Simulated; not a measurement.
**Single-point calculation, with input and output: C₂H₆OSi**

System: C₂H₆OSi.
Method: RKS PBE0-D4/def2-TZVPPD.

The geometry is a complex of two molecules. The geometry comes from this level: PBE0-D4/def2-TZVP.

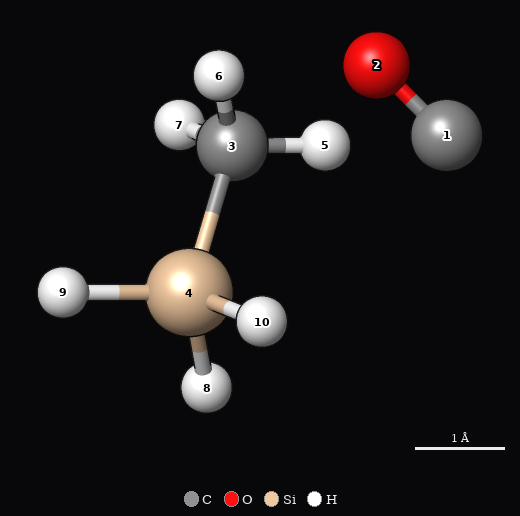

The input geometry (ball-and-stick view, seen at a tilt; atoms are numbered from 1 in the order of the input). Bond lengths as drawn: C–H 1.09 Å, C–O 1.12 Å, C–Si 1.87 Å and H–Si 1.49 Å.

### Input
```yaml
crystal:
  periodic: [false, false, false]
  atoms:
    - {symbol: C, position_ang: [0.447386, 0.137587, -3.192177]}
    - {symbol: O, position_ang: [0.623706, -0.913809, -2.837171]}
    - {symbol: C, position_ang: [0.803186, -0.214296, 0.752714]}
    - {symbol: Si, position_ang: [-0.972194, 0.374965, 0.754083]}
    - {symbol: H, position_ang: [1.467270, 0.552460, 0.347470]}
    - {symbol: H, position_ang: [0.913941, -1.115562, 0.146153]}
    - {symbol: H, position_ang: [1.133098, -0.445292, 1.767971]}
    - {symbol: H, position_ang: [-1.120731, 1.596522, 1.590478]}
    - {symbol: H, position_ang: [-1.875138, -0.675520, 1.297256]}
    - {symbol: H, position_ang: [-1.420524, 0.702945, -0.626778]}
basis:
  gaussian: {orbitals: "def2-TZVPPD.json"}
hamiltonian: {xc: pbe0, dispersion: d4}
output: {orbitals: {seedname: orbitals}}
```

Run on 4 threads of Intel Xeon, 31 GiB of memory available, shared host.

Run as:
```bash
dft run in.yaml --threads 4 --pin off --events-out ev --progress --plain --max-ram 9574MiB
```

### Output
```
Functional definition: PBE0
  name "PBE0"
  cite "Adamo & Barone, J. Chem. Phys. 110, 6158 (1999) doi:10.1063/1.478522"
  cite "Perdew, Burke & Ernzerhof, Phys. Rev. Lett. 77, 3865 (1996) doi:10.1103/PhysRevLett.77.3865"
  parent pbe
  parameter a = 0.25
  parameter kappa = 0.804
  parameter beta = 0.06672455060314922
  exchange = (1 - a)*pbe_x(kappa = kappa, mu = beta*pi^2/3) + a*exact_x
  correlation = pbe_c(beta = beta)
1208 factors; their error is unknown
mean field evaluation 1: about -12083.0983 eV, gradient 5.7e1 eV
mean field evaluation 2: about -12077.1730 eV, gradient 7.7e1 eV
mean field evaluation 4: about -12089.4987 eV, gradient 4.6e0 eV
mean field evaluation 8: about -12089.5615 eV, gradient 4.3e-2 eV
mean field -12089.56146181 eV, -444.2831891224 hartree, gradient 6.0e-5 eV, S^2 0.000000; 0 other end points of the search recorded, 0 dependent functions left out
reference -12089.56150180 eV, -444.2831905922 hartree; 20, 20 occupied and 244, 244 virtual orbitals, 1208 factors
Total energy: -12089.68271241 eV, -444.2876449997 hartree
```

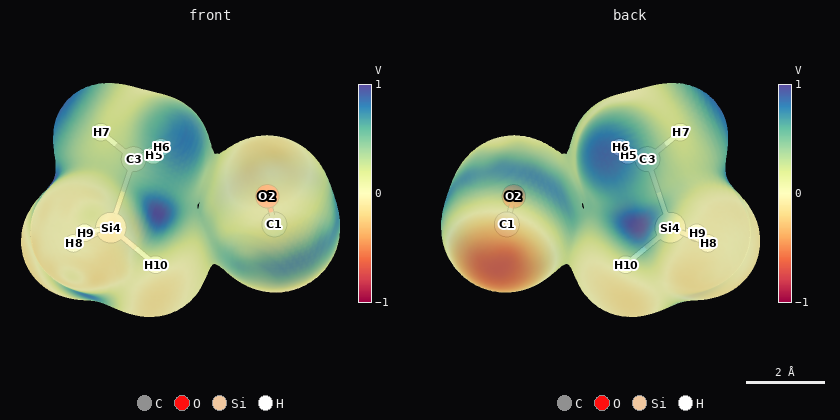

The electrostatic potential painted on the density surface at 0.002 e/bohr³, seen face on and from behind; the colour scale runs from red (negative) to blue (positive). A positive charge is drawn to the negative regions and a negative charge to the positive ones.

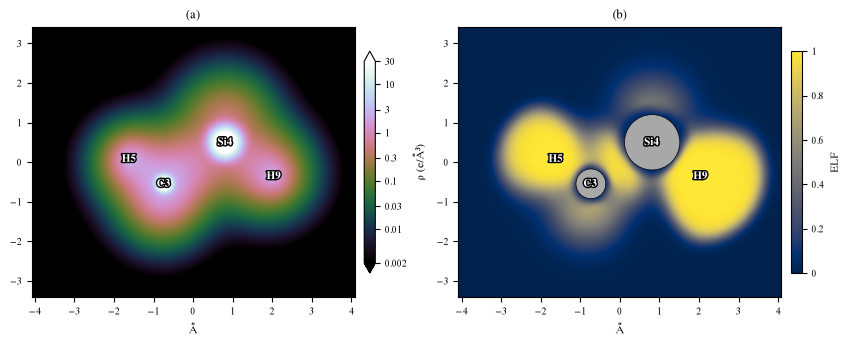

(a) total electron density; (b) electron localisation function on the plane of atoms C3, Si4 and H9. Grey discs, where drawn, cover atomic cores. The section cuts through C, Si and H sites. Si–H (1.49 Å): ρ is about 0.8 e/Å³ halfway; the ELF climbs to about 1 towards the hydrogen.

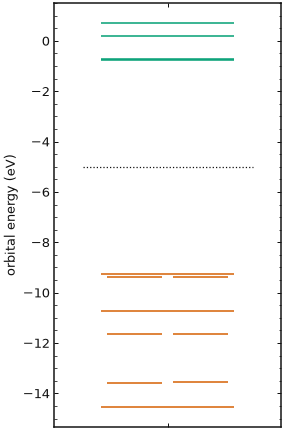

Orbital energies near the frontier; the dotted line parts filled from empty levels, and levels within 0.02 eV of each other stand side by side. Highest filled −9.26 eV, lowest empty −0.75 eV, 8.51 eV apart.

### Results in brief

```tsv
quantity	value
outcome	converged
total energy	−12089.6827 eV
mean-field energy	−12089.5615 eV
dispersion energy	−0.1212 eV
SCF solution under orbital rotations	stable
HOMO	−9.26 eV
LUMO	−0.75 eV
wall time	2.9 s (CPU time 9.9 s)
peak memory	0.57 GiB
```
